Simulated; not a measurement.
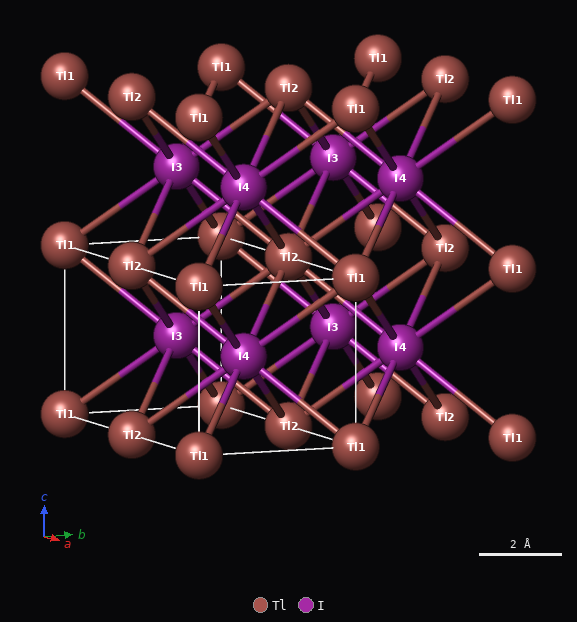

Fig. 1: The structure as given in the input (ball-and-stick view of the cell of the calculation, repeated 1 × 2 × 2, seen slightly off an axis; atoms are numbered from 1 in the order of the input).

# Molecular dynamics of TlI (part 1 of 2)

System: TlI (Pm-3m, 4 atoms in the cell).
Method: DFT, LDA, PAW with the program's default frozen-core files, scalar-relativistic, no spin polarisation.

The structure derives from an entry of the Crystallography Open Database. It belongs to a series of runs on one base structure; here: 20 steps of 1.5 fs, thermostat or start set to 1200 K. Figures and captions count atoms from 1; the log counts them from 0 in places.

### The input
```yaml
crystal:
  lattice:
    - [8.396, 0.0, 0.0]
    - [0.0, 4.198, 0.0]
    - [0.0, 0.0, 4.198]
  atoms:
    - { symbol: Tl, position: [0.0, 0.0, 0.0] }
    - { symbol: Tl, position: [0.5, 0.0, 0.0] }
    - { symbol: I, position: [0.25, 0.5, 0.5] }
    - { symbol: I, position: [0.75, 0.5, 0.5] }
kpoints:
  mp_grid: { grid: [3, 5, 5] }
scf:
  occupations: { method: fermi_dirac, width: 0.08 }
hamiltonian:
  xc: lda
  pseudopotentials: { kind: paw }
output:
  forces: true
  stress: true
md:
  timestep: 1.5
  n_steps: 20
  ensemble: nvt_langevin
  temperature: 1200
  initial_velocities: maxwell_boltzmann
  seed: 260377
```

Hardware: 2 threads of Arm Neoverse V1, 24 GiB of memory available, shared host.

Launch command:
```bash
dft run input.yaml --threads 2 --pin off --max-ram 4096MiB --backend cpu --events-out ev --progress --plain --runs-dir out
```

### Output
```
Warning: md: disabling space-group detection — thermal motion breaks the input geometry's symmetry, so no spatial operation reduces the k-mesh or symmetrises the density; time reversal is kept, so that k and −k are solved as one point where they differ and the mesh holds both, and exact exchange and, on two spinor components, a DFT+U term hold to it where the run has them: on two components no moment then forms, and a state that bears one, which a typed moment (crystal.atoms[].spin; refused beside efield: under a hybrid functional) reaches, can lie lower, under hf by electronvolts; crystal.symmetry.detect: false (a key that needs symmetry detection or time reversal refuses this as the deck is read) with time_reversal: false beside it drops time reversal too
Warning: output.stress: scf.convergence.dr2_threshold = 4e-9 eV (the default of an md: trajectory) is looser than the 4e-10 eV advised for a printed stress (1e-10 eV for each atom of the cell: 4). What an SCF threshold leaves in a stress goes as its square root, and in the free energy as the threshold itself, and one threshold admits the most on a small cell: of the crystals measured, under no hybrid functional and no lock of the moments, on runs that ended without the residual-converged pass, on stresses that held no estimate of that error, the worst erred by over 100 MPa in a component at 1e-7 eV an atom and by under 5 at 1e-10. Set scf.convergence.dr2_threshold to 4e-10 eV or tighter. The threshold is an SCF's pass mark: one that does not reach it within its budget of iterations ends unconverged, or closes short of it on a stop that the run arms, and scf.convergence.dr2_threshold's page says what that costs each kind of run
Engine: dft, aarch64-unknown-linux-gnu
Pseudopotentials: kind: paw
Pseudopotential: Tl, paw, valence charge 13, recommended cutoff 420 eV (normal), Tl.paw
Pseudopotential: I, paw, valence charge 17, recommended cutoff 420 eV (normal), I.paw
Functional definition: SPW92
  exchange = slater_x
  correlation = pw_c
Crystal: 4 atoms, lattice volume = 147.964 Å³
Basis set: ecut = 420 eV, 2841 PW (Γ)
Bands: 36, of which v1, the nominal top of the filled ones, is band 30 counted from 1 (29 counted from 0)
Symmetry: 1 space group operations
k-points: 38 of 75 (time reversal used)
Non-local potential: Tl, projectors of the file, l = 0: 2, l = 1: 2, l = 2: 2, l = 3: 1
Non-local potential: I, projectors of the file, l = 0: 2, l = 1: 2, l = 2: 2, l = 3: 2
PAW form: soft (Blöchl's): semilocal exchange-correlation on the pseudo side does not see the compensation charge
PAW frozen core: Tl, regenerated for the run's functional, and the local potential with it (the file was generated under x = pbe(κ = 0.804, μ = 0.2195149727645171), c = pbe(β = 0.06672455060314922))
PAW frozen core: I, regenerated for the run's functional, and the local potential with it (the file was generated under x = pbe(κ = 0.804, μ = 0.2195149727645171), c = pbe(β = 0.06672455060314922))
PAW one-centre angular grid: Tl, 590 points (default); XC on 64 Gauss nodes
PAW one-centre angular grid: I, 590 points (default); XC on 64 Gauss nodes
Initial density: superposition of atomic densities (neutral atoms: chi_scale 0, normalization atom), corrected by the library's trained network
Initial wavefunctions: pseudopotential atomic-orbital guess
Functional: x = slater, c = lda
SCF iter   1: F=—  HF=-37006.941637 eV  |F-HF|=—  |Δ(HF+E_count)|=         —  Δρ=4.20e-3  dr2=2.26e-2  ethr=1.77e-3  ⟨swp⟩=8.1  Hψ=6024  notcnv=0
preconditioner: auto → Resta (q_TF=auto, 2.347 Å⁻¹)  ε∞=4.0  [insulator: Δε(μ)=1.634 eV  Ē_g=11.142 eV  σ=0.080 eV  W_gap=1.00  n_scr=38 (ndim 8)  ℏωp=19.3 eV  f_vac=0.000  D(μ)=0.00/eV (n_scr^D=0)  ε∞_Penn≈4.0]
SCF iter   2: F=—  HF=-37006.931777 eV  |F-HF|=—  |Δ(HF+E_count)|=   9.86e-3  Δρ=2.12e-3  dr2=5.71e-3  ethr=3.76e-5  ⟨swp⟩=2.0  Hψ=2179  notcnv=0
SCF iter   3: F=—  HF=-37006.930340 eV  |F-HF|=—  |Δ(HF+E_count)|=   1.44e-3  Δρ=4.10e-4  dr2=2.48e-4  ethr=9.52e-6  ⟨swp⟩=2.2  Hψ=2117  notcnv=0  defer=2
SCF iter   4: F=—  HF=-37006.930256 eV  |F-HF|=—  |Δ(HF+E_count)|=   8.42e-5  Δρ=1.27e-4  dr2=3.75e-5  ethr=4.14e-7  ⟨swp⟩=2.0  Hψ=2480  notcnv=0  defer=2
SCF iter   5: F=—  HF=-37006.930245 eV  |F-HF|=—  |Δ(HF+E_count)|=   1.09e-5  Δρ=2.92e-5  dr2=1.25e-6  ethr=6.25e-8  ⟨swp⟩=2.0  Hψ=1604  notcnv=0  defer=2
SCF iter   6: F=—  HF=-37006.930244 eV  |F-HF|=—  |Δ(HF+E_count)|=   9.23e-7  Δρ=6.28e-6  dr2=7.46e-8  ethr=2.08e-9  ⟨swp⟩=2.0  Hψ=2480  notcnv=0  defer=2
SCF iter   7: F=-37006.930244 eV  HF=-37006.930244 eV  |F-HF|=1.96e-10  |Δ(HF+E_count)|=   1.27e-8  Δρ=8.59e-7  dr2=9.45e-10  ethr=6.67e-12  ⟨swp⟩=3.1  Hψ=5904  notcnv=0
SCF 1 converged in 7 iterations: F = -37006.930244 eV  dr2 = 9.45e-10
  greatest PAW one-centre occupation: 1.000 electrons in one spin orbital (limit 2), on the I atom at site 2 (counted from 0), in its partial waves of l = 2
md step     0: t =     0.00 fs  T =   900.0 K  F+E_penalty+E_count = -37006.93024407 eV  E_kin = 0.465336 eV  P_inst = -1.8032 GPa  (7 SCF iters)
Initial density: handed on by an earlier stage of this run
Initial wavefunctions: those handed on with the density
iter 1 solved again at ethr=8.45e-7 eV; its pass at ethr=3.10e-3 eV (dr2=5.07e-4 eV) is discarded
SCF iter   1: F=—  HF=-37006.930271 eV  |F-HF|=—  |Δ(HF+E_count)|=         —  Δρ=3.88e-4  dr2=2.59e-4  ethr=8.45e-7  ⟨swp⟩=2.8  Hψ=7667  notcnv=0
preconditioner: auto → Resta (q_TF=auto, 2.347 Å⁻¹)  ε∞=4.0  [insulator: Δε(μ)=1.696 eV  Ē_g=11.185 eV  σ=0.080 eV  W_gap=1.00  n_scr=38 (ndim 8)  ℏωp=19.3 eV  f_vac=0.000  D(μ)=0.00/eV (n_scr^D=0)  ε∞_Penn≈4.0]
SCF iter   2: F=—  HF=-37006.930192 eV  |F-HF|=—  |Δ(HF+E_count)|=   7.90e-5  Δρ=1.28e-4  dr2=1.83e-5  ethr=4.32e-7  ⟨swp⟩=2.0  Hψ=2318  notcnv=0
SCF iter   3: F=—  HF=-37006.930189 eV  |F-HF|=—  |Δ(HF+E_count)|=   2.88e-6  Δρ=4.62e-5  dr2=1.41e-6  ethr=3.05e-8  ⟨swp⟩=2.0  Hψ=2318  notcnv=0
SCF iter   4: F=—  HF=-37006.930188 eV  |F-HF|=—  |Δ(HF+E_count)|=   9.38e-7  Δρ=1.27e-5  dr2=1.87e-7  ethr=2.35e-9  ⟨swp⟩=2.0  Hψ=2508  notcnv=0
SCF iter   5: F=—  HF=-37006.930188 eV  |F-HF|=—  |Δ(HF+E_count)|=   4.47e-8  Δρ=2.30e-6  dr2=9.68e-9  ethr=3.11e-10  ⟨swp⟩=2.0  Hψ=2508  notcnv=0
SCF iter   6: F=-37006.930188 eV  HF=-37006.930188 eV  |F-HF|=2.04e-10  |Δ(HF+E_count)|=   1.04e-9  Δρ=9.80e-7  dr2=9.80e-10  ethr=6.67e-12  ⟨swp⟩=4.7  Hψ=4593  notcnv=0
SCF 2 converged in 6 iterations: F = -37006.930188 eV  dr2 = 9.80e-10
  greatest PAW one-centre occupation: 1.000 electrons in one spin orbital (limit 2), on the I atom at site 3 (counted from 0), in its partial waves of l = 2
md step     1: t =     1.50 fs  T =   967.0 K  F+E_penalty+E_count = -37006.93018817 eV  E_kin = 0.499961 eV  P_inst = -1.7777 GPa  (6 SCF iters)
[... from here on the SCF iterations and repeated set-up lines of each step are left out, up to the last step ...]
SCF 3 converged in 6 iterations: F = -37006.930038 eV  dr2 = 9.11e-10
md step     2: t =     3.00 fs  T =   961.4 K  F+E_penalty+E_count = -37006.93003775 eV  E_kin = 0.497104 eV  P_inst = -1.7784 GPa  (6 SCF iters)
SCF 4 converged in 6 iterations: F = -37006.929812 eV  dr2 = 8.35e-10
md step     3: t =     4.50 fs  T =  1020.8 K  F+E_penalty+E_count = -37006.92981222 eV  E_kin = 0.527801 eV  P_inst = -1.7539 GPa  (6 SCF iters)
SCF 5 converged in 6 iterations: F = -37006.929509 eV  dr2 = 7.92e-10
md step     4: t =     6.00 fs  T =   903.4 K  F+E_penalty+E_count = -37006.92950909 eV  E_kin = 0.467084 eV  P_inst = -1.7945 GPa  (6 SCF iters)
SCF 6 converged in 4 iterations: F = -37006.929145 eV  dr2 = 6.41e-10
md step     5: t =     7.50 fs  T =  1051.1 K  F+E_penalty+E_count = -37006.92914496 eV  E_kin = 0.543483 eV  P_inst = -1.7351 GPa  (4 SCF iters)
SCF 7 converged in 4 iterations: F = -37006.928694 eV  dr2 = 7.85e-10
md step     6: t =     9.00 fs  T =   968.0 K  F+E_penalty+E_count = -37006.92869426 eV  E_kin = 0.500512 eV  P_inst = -1.7610 GPa  (4 SCF iters)
SCF 8 converged in 4 iterations: F = -37006.928140 eV  dr2 = 6.09e-10
md step     7: t =    10.50 fs  T =  1034.3 K  F+E_penalty+E_count = -37006.92814007 eV  E_kin = 0.534787 eV  P_inst = -1.7304 GPa  (4 SCF iters)
SCF 9 converged in 4 iterations: F = -37006.927432 eV  dr2 = 4.71e-10
md step     8: t =    12.00 fs  T =  1141.3 K  F+E_penalty+E_count = -37006.92743188 eV  E_kin = 0.590097 eV  P_inst = -1.6834 GPa  (4 SCF iters)
SCF 10 converged in 4 iterations: F = -37006.926599 eV  dr2 = 4.42e-10
md step     9: t =    13.50 fs  T =  1069.3 K  F+E_penalty+E_count = -37006.92659918 eV  E_kin = 0.552863 eV  P_inst = -1.7022 GPa  (4 SCF iters)
SCF 11 converged in 6 iterations: F = -37006.925671 eV  dr2 = 1.05e-9
md step    10: t =    15.00 fs  T =  1105.7 K  F+E_penalty+E_count = -37006.92567097 eV  E_kin = 0.571675 eV  P_inst = -1.6795 GPa  (6 SCF iters)
SCF 12 converged in 4 iterations: F = -37006.924584 eV  dr2 = 7.20e-10
md step    11: t =    16.50 fs  T =  1196.5 K  F+E_penalty+E_count = -37006.92458367 eV  E_kin = 0.618634 eV  P_inst = -1.6355 GPa  (4 SCF iters)
SCF 13 converged in 4 iterations: F = -37006.923521 eV  dr2 = 5.00e-10
md step    12: t =    18.00 fs  T =   924.2 K  F+E_penalty+E_count = -37006.92352081 eV  E_kin = 0.477870 eV  P_inst = -1.7270 GPa  (4 SCF iters)
SCF 14 converged in 4 iterations: F = -37006.922563 eV  dr2 = 1.35e-9
md step    13: t =    19.50 fs  T =   786.9 K  F+E_penalty+E_count = -37006.92256266 eV  E_kin = 0.406861 eV  P_inst = -1.7690 GPa  (4 SCF iters)
SCF 15 converged in 4 iterations: F = -37006.921520 eV  dr2 = 3.15e-10
md step    14: t =    21.00 fs  T =   991.1 K  F+E_penalty+E_count = -37006.92152041 eV  E_kin = 0.512431 eV  P_inst = -1.6832 GPa  (4 SCF iters)
SCF 16 converged in 4 iterations: F = -37006.920462 eV  dr2 = 1.33e-9
md step    15: t =    22.50 fs  T =   758.5 K  F+E_penalty+E_count = -37006.92046199 eV  E_kin = 0.392160 eV  P_inst = -1.7599 GPa  (4 SCF iters)
SCF 17 converged in 4 iterations: F = -37006.919421 eV  dr2 = 8.16e-10
md step    16: t =    24.00 fs  T =   714.1 K  F+E_penalty+E_count = -37006.91942112 eV  E_kin = 0.369228 eV  P_inst = -1.7663 GPa  (4 SCF iters)
SCF 18 converged in 4 iterations: F = -37006.918387 eV  dr2 = 1.12e-9
md step    17: t =    25.50 fs  T =   759.9 K  F+E_penalty+E_count = -37006.91838692 eV  E_kin = 0.392891 eV  P_inst = -1.7384 GPa  (4 SCF iters)
SCF 19 converged in 4 iterations: F = -37006.917508 eV  dr2 = 4.46e-10
md step    18: t =    27.00 fs  T =   760.3 K  F+E_penalty+E_count = -37006.91750771 eV  E_kin = 0.393103 eV  P_inst = -1.7272 GPa  (4 SCF iters)
SCF 20 converged in 4 iterations: F = -37006.916672 eV  dr2 = 6.31e-10
md step    19: t =    28.50 fs  T =   739.5 K  F+E_penalty+E_count = -37006.91667172 eV  E_kin = 0.382362 eV  P_inst = -1.7235 GPa  (4 SCF iters)
iter 1 solved again at ethr=2.21e-7 eV; its pass at ethr=3.10e-3 eV (dr2=1.33e-4 eV) is discarded
SCF iter   1: F=—  HF=-37006.915837 eV  |F-HF|=—  |Δ(HF+E_count)|=         —  Δρ=3.11e-4  dr2=1.56e-4  ethr=2.21e-7  ⟨swp⟩=3.0  Hψ=8198  notcnv=0
SCF iter   2: F=—  HF=-37006.915788 eV  |F-HF|=—  |Δ(HF+E_count)|=   4.89e-5  Δρ=1.07e-4  dr2=1.37e-5  ethr=2.21e-7  ⟨swp⟩=2.0  Hψ=2508  notcnv=0
SCF iter   3: F=—  HF=-37006.915780 eV  |F-HF|=—  |Δ(HF+E_count)|=   7.95e-6  Δρ=3.58e-5  dr2=8.24e-7  ethr=2.29e-8  ⟨swp⟩=2.0  Hψ=2508  notcnv=0
SCF iter   4: F=—  HF=-37006.915780 eV  |F-HF|=—  |Δ(HF+E_count)|=   3.46e-7  Δρ=6.88e-6  dr2=8.56e-8  ethr=1.37e-9  ⟨swp⟩=2.1  Hψ=2451  notcnv=0
SCF iter   5: F=-37006.915780 eV  HF=-37006.915780 eV  |F-HF|=3.27e-10  |Δ(HF+E_count)|=   1.44e-8  Δρ=1.44e-6  dr2=3.84e-9  ethr=6.67e-12  ⟨swp⟩=3.7  Hψ=5969  notcnv=0
SCF 21 converged in 5 iterations: F = -37006.915780 eV  dr2 = 3.84e-9
md step    20: t =    30.00 fs  T =   803.6 K  F+E_penalty+E_count = -37006.91578029 eV  E_kin = 0.415506 eV  P_inst = -1.6873 GPa  (5 SCF iters)
```

The run behind this (4 atoms in its input) took 2.5 min (wall time) on 2 threads of Arm Neoverse V1. The machine was shared, so the time is rough. The program was a development build.
